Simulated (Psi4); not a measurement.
# doublet H2O− at 6 levels

We compute a comparison of 6 runs (U-r2SCAN/aug-cc-pVTZ, U-revPBE/aug-cc-pVTZ, UB2PLYP/aug-cc-pVTZ, UM06-2X/aug-cc-pVTZ, USVWN5/aug-cc-pVTZ, UTPSS/aug-cc-pVTZ) of doublet H2O−. 

The calculation is run with Psi4 1.11.

1 further run of the same task is left out (it didn't finish).

**Experimental background.**

The water molecule has been measured as vapour, isolated in solid neon, and enclosed singly in $\mathrm{C_{60}}$, where the cage alters its properties.

Infrared absorption of solid $\mathrm{H_2O@C_{60}}$ at 5 K puts the bending fundamental $\nu_2$ at $1569.2\ \mathrm{cm^{-1}}$ for ortho and $1571.0\ \mathrm{cm^{-1}}$ for para water, and the symmetric stretch $\nu_1$ at $3573.2$ and $3573.7\ \mathrm{cm^{-1}}$ respectively [2]. The antisymmetric stretch $\nu_3$, an average of two rovibrational lines, is $3659.6\ \mathrm{cm^{-1}}$ [2]. Combination bands lie at $5205.2$ ($\nu_2+\nu_3$), $6716.6$ ($2\nu_2+\nu_3$, 10 K) and $7065.8\ \mathrm{cm^{-1}}$ ($\nu_1+\nu_3$) [2]. The overtones $2\nu_2$, $3105.5\ \mathrm{cm^{-1}}$ at 10 K, and $2\nu_1$, $7027.0\ \mathrm{cm^{-1}}$, are estimates from para lines less their rotational energy [2]. Relative to free water, the cage lowers the bend and its overtone by 1.6% and the other frequencies by about 2.4% [2]. In solid neon at 6.5 K, a water band in the bending region appears at $1595.9\ \mathrm{cm^{-1}}$ [3]. Anharmonicity places the fundamentals of free water below its harmonic wavenumbers, by roughly $180\ \mathrm{cm^{-1}}$ for the stretches and $50\ \mathrm{cm^{-1}}$ for the bend, and the cage shift is additional.

The caged molecule also absorbs at $110\ \mathrm{cm^{-1}}$ through quantised motion of its centre of mass [2]. Fitted ground-state rotational constants, which absorb translation–rotation coupling, are $A=24.15\pm0.17$, $B=15.3\pm0.8$ and $C=8.48\pm0.07\ \mathrm{cm^{-1}}$ [2]. The dipole moment is $0.50\pm0.05$ D from infrared intensities, against $0.51\pm0.05$ D from earlier dielectric measurements [2]. Both are about a quarter of the free-molecule value, a reduction ascribed to the opposing dipole induced in the cage [2].

For $\mathrm{H_2{}^{17}O}$ vapour at 0.1–0.3 Pa, Lamb-dip spectroscopy gives $216698971.73\pm0.02$ MHz for the $1_{11}\leftarrow0_{00}$ line of the $(200)\leftarrow(000)$ overtone, with hyperfine structure removed [4]. This is a single rovibrational line, not the band origin. The $^{17}\mathrm{O}$ quadrupole coupling constants in the excited (200) state are $\chi_{aa}=-8.86\pm0.09$ and $\chi_{bb}=-1.86\pm0.14$ MHz, with $3\sigma$ uncertainties [4].

Electron impact gives an appearance energy of $12.6\pm0.5$ eV for $\mathrm{H_2O^+}$, measured on residual water from a copper carboxylate sample [5]. Emission from excited $\mathrm{H_2O^+}$ in high bending levels begins at $15.8\pm0.3$ eV, compared with an earlier $15.0\pm0.5$ eV [1]; these are not lowest ionisation energies.

Dissociation to $\mathrm{OH}(A\,^2\Sigma^+)$ has an emission threshold of $9.4\pm0.3$ eV, just above the thermochemical minimum, while an earlier measurement gave $9.0\pm0.3$ eV [1]. The two agree within their uncertainties. Balmer-$\alpha$ emission from the hydrogen fragment starts at $17.74\pm0.3$ eV, and emission from $\mathrm{OH^+}(A\,^3\Pi)$ at about $23.0\pm0.3$ eV [1]. The latter exceeds its thermochemical minimum by more than 1 eV, so it is better read as an onset of detectable emission than as a reaction energy.

Sources

[1] "Diagnostics of collisions between electrons and water molecules in near-ultraviolet and visible wavelengths" (2019, arXiv:1909.08878)
[2] "Infrared spectroscopy of endohedral water in C$_{60}$" (2021, arXiv:2102.06389)
[3] "Separate silicate and carbonaceous solids formed from mixed atomic and molecular species diffusing in neon ice" (2020, arXiv:2002.10728)
[4] "Hyperfine-Resolved Near-Infrared Spectra of H217O" (2021, doi:10.1021/acs.jpca.1c05681)
[5] "Electron interaction with copper(II) carboxylate compounds" (2018, doi:10.3762/bjnano.9.38)

The runs below aren't set against these values.

## (1) Starting point

H2O−: 3 atoms, total charge -1, spin state doublet. As SMILES of the parent species, `O`. The coordinates come from a PBE0-D4/def2-TZVP relaxation. That shape belongs to the parent species and isn't relaxed for this state.

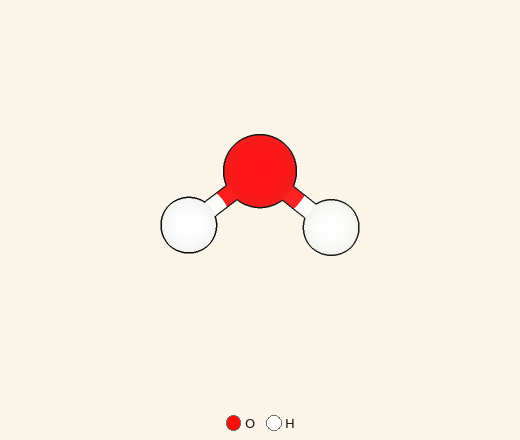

The structure, seen from a chosen angle (oxygen red, hydrogen white).

## (2) Energy and forces at U-r2SCAN/aug-cc-pVTZ (run 1)

h2o.py

```python
import psi4

psi4.set_memory(1600000000)
psi4.set_num_threads(1)
psi4.set_output_file('h2o.out', False)

molecule = psi4.geometry("""
-1 2
O     -0.57202010     0.37832317    -0.26569549
H      0.88155724     1.03632581     0.59583065
H     -0.30953714    -1.41464898    -0.33013515
units au
symmetry c1
""")

psi4.set_options({
    'reference': 'uks',
    'puream': True,
    'e_convergence': 1e-09,
    'd_convergence': 1e-08,
    'scf_type': 'pk',
    'dft_radial_points': 99,
    'dft_spherical_points': 590,
    'maxiter': 100,
})

result, w = psi4.gradient('r2scan/aug-cc-pVTZ', return_wfn=True)
print('gradient / Eh bohr^-1')
print(result.np.round(6))
print(f'energy = {w.energy():.10f} Eh')
```

The run is started by

```console
$ python h2o.py
```

h2o.out:

```text
[...]
  Running in c1 symmetry.
[...]
  Nuclear repulsion =    9.171300737834468
[...]
  Multiplicity = 2
[...]
  Nalpha       = 6
  Nbeta        = 5
[...]
    Number of basis functions: 92
[...]
   @UKS iter   1:   -76.07908298010115   -1.98196e-02   9.33190e-03 ADIIS/DIIS
[...]
   @UKS iter  12:   -76.40314621560685   -7.92966e-12   3.65153e-09 DIIS
[...]
   @S^2 Observed:                7.501556727E-01
[...]
  @UKS Final Energy:   -76.40314621560685
   => Energetics <=
    Nuclear Repulsion Energy =              9.1713007378344678
    One-Electron Energy =                -124.6996868408386092
    Two-Electron Energy =                  48.4964963118012946
    DFT Exchange-Correlation Energy =      -9.3712564244040149
    Empirical Dispersion Energy =           0.0000000000000000
    VV10 Nonlocal Energy =                  0.0000000000000000
    Total Energy =                        -76.4031462156068528
[...]
  -Total Gradient:
     Atom            X                  Y                   Z
    ------   -----------------  -----------------  -----------------
       1        0.013619859476    -0.008264414828     0.000000000000
       2       -0.010073002444    -0.001230078385    -0.000000000000
       3       -0.003603072818     0.009528460484     0.000000000000
[...]
```

Standard output:

```text
gradient / Eh bohr^-1
[[ 0.01362  -0.008264  0.      ]
 [-0.010073 -0.00123  -0.      ]
 [-0.003603  0.009528  0.      ]]
energy = -76.4031462156 Eh
```

It took 22 s on 1 thread of Intel Xeon 6975P-C (Granite Rapids), shared host; peak memory 0.94 GiB.

## (3) A single-point energy at U-revPBE/aug-cc-pVTZ (run 2)

calc.inp

```
memory 1600 mb

molecule {
  -1 2
  O     -0.57202010     0.37832317    -0.26569549
  H      0.88155724     1.03632581     0.59583065
  H     -0.30953714    -1.41464898    -0.33013515
  units au
  symmetry c1
}

set globals {
  basis aug-cc-pVTZ
  reference uks
  puream true
  e_convergence 1e-09
  d_convergence 1e-08
  scf_type pk
  dft_radial_points 99
  dft_spherical_points 590
  maxiter 100
}

e, wfn = energy('revpbe', return_wfn=True)
oeprop(wfn, 'LOWDIN_CHARGES', 'QUADRUPOLE', 'DIPOLE')
print_variables()
```

The run is started by

```console
$ psi4 -n 1 calc.inp calc.out
```

calc.out:

```text
[...]
  Running in c1 symmetry.
[...]
  Nuclear repulsion =    9.171300737834468
[...]
  Multiplicity = 2
[...]
  Nalpha       = 6
  Nbeta        = 5
[...]
    Number of basis functions: 92
[...]
   @UKS iter   1:   -76.08351143150713    1.43542e-02   9.71073e-03 ADIIS/DIIS
[...]
   @UKS iter  12:   -76.42379777699260   -4.76064e-12   2.06200e-09 DIIS
[...]
   @S^2 Observed:                7.500639109E-01
[...]
  @UKS Final Energy:   -76.42379777699260
   => Energetics <=
    Nuclear Repulsion Energy =              9.1713007378344678
    One-Electron Energy =                -124.5979606545007243
    Two-Electron Energy =                  48.3857788249508758
    DFT Exchange-Correlation Energy =      -9.3829166852772268
    Empirical Dispersion Energy =           0.0000000000000000
    VV10 Nonlocal Energy =                  0.0000000000000000
    Total Energy =                        -76.4237977769926005
[...]
 Multipole Moments:
 ------------------------------------------------------------------------------------
     Multipole            Electronic (a.u.)      Nuclear  (a.u.)        Total (a.u.)
 ------------------------------------------------------------------------------------
 L = 1.  Multiply by 2.5417464519 to convert [e a0] to [Debye]
 Dipole X            :         -1.4772644            0.8318109           -0.6454535
 Dipole Y            :          0.8921782           -0.5024246            0.3897536
 Dipole Z            :         -0.0000000           -0.0000000           -0.0000000
 Magnitude           :                                                    0.7540014
 L = 2.  Multiply by 1.3450342976 to convert [e a0^2] to [Debye ang]
 Quadrupole XX       :        -23.9357056            2.6032703          -21.3324353
 Quadrupole XY       :         -0.7616060            0.9294148            0.1678088
[...]
```

Wall time 9.6 s (1 thread of Intel Xeon 6975P-C (Granite Rapids), shared host); peak memory 0.82 GiB.

Runs 3 to 5 aren't shown in full; the table further down has their settings and results.

## (4) Energy and gradient at UTPSS/aug-cc-pVTZ (run 6)

job.inp

```
memory 1600 MB

molecule {
  -1 2
  O     -0.302700     0.200200    -0.140600
  H      0.466500     0.548400     0.315300
  H     -0.163800    -0.748600    -0.174700
  symmetry c1
  no_reorient
  no_com
}

set {
  basis aug-cc-pVTZ
  reference uks
  puream true
  e_convergence 1e-09
  d_convergence 1e-08
  scf_type pk
  dft_radial_points 99
  dft_spherical_points 590
  maxiter 100
}

result, w = gradient("tpss", return_wfn=True)
oeprop(w, "WIBERG_LOWDIN_INDICES", "MAYER_INDICES", "QUADRUPOLE", title="TPSS")
```

The run is started by

```console
$ psi4 -i job.inp -o job.out -n 1
```

job.out:

```text
[...]
  Running in c1 symmetry.
[...]
  Nuclear repulsion =    9.171300754468179
[...]
  Multiplicity = 2
[...]
  Nalpha       = 6
  Nbeta        = 5
[...]
    Number of basis functions: 92
[...]
   @UKS iter   1:   -76.10503667358519    9.28169e-03   9.74029e-03 ADIIS/DIIS
[...]
   @UKS iter  12:   -76.44699316623452   -1.38982e-11   4.43482e-09 DIIS
[...]
   @S^2 Observed:                7.501151897E-01
[...]
  @UKS Final Energy:   -76.44699316623452
   => Energetics <=
    Nuclear Repulsion Energy =              9.1713007544681791
    One-Electron Energy =                -124.6334283987307572
    Two-Electron Energy =                  48.4291040557222345
    DFT Exchange-Correlation Energy =      -9.4139695776941803
    Empirical Dispersion Energy =           0.0000000000000000
    VV10 Nonlocal Energy =                  0.0000000000000000
    Total Energy =                        -76.4469931662345203
[...]
  -Total Gradient:
     Atom            X                  Y                   Z
    ------   -----------------  -----------------  -----------------
       1        0.016070977733    -0.010666066217     0.007460487544
       2       -0.012348322895    -0.003563499623    -0.007085582117
       3       -0.003726241301     0.014231936392    -0.000376571459
[...]
```

It took 25 s on 1 thread of Intel Xeon 6975P-C (Granite Rapids), shared host; peak memory 0.93 GiB.

## (5) Overview of the runs

```
run                                                  level      task  frozen core orbitals  energy (Eh)  HOMO energy (eV)  LUMO energy (eV)   ⟨S²⟩  wall time
  1                                   U-r2SCAN/aug-cc-pVTZ  gradient                     0   -76.403146              1.89              2.29  0.750       22 s
  2                                   U-revPBE/aug-cc-pVTZ    energy                     0   -76.423798              1.83              2.38  0.750      9.6 s
  3  UB2PLYP/aug-cc-pVTZ (density fitting for correlation)    energy                     1   -76.393216              1.35              3.31  0.750        9 s
  4                                    UM06-2X/aug-cc-pVTZ  gradient                     0   -76.406735              1.33              3.33  0.750       22 s
  5                                     USVWN5/aug-cc-pVTZ  gradient                     0   -75.891068              1.88              2.31  0.750      8.7 s
  6                                      UTPSS/aug-cc-pVTZ  gradient                     0   -76.446993              1.88              2.32  0.750       25 s
```

## (6) Results

| quantity | value |
| --- | --- |
| run 6: total energy | -76.44699 Eh |
| run 6: HOMO energy (highest over α and β) | 1.88 eV |
| run 6: LUMO energy (lowest over α and β) | 2.32 eV |
| run 6: ⟨S²⟩ | 0.750 |
| run 6: largest force on an atom | 1.063 eV/Å |

Totals of different functionals can't be ranked against each other. In runs 1, 2, 3, 4, 5, 6 the HOMO lies above zero, so the outermost electron may be held by the basis alone. All runs together took 96 s, the longest 25 s.
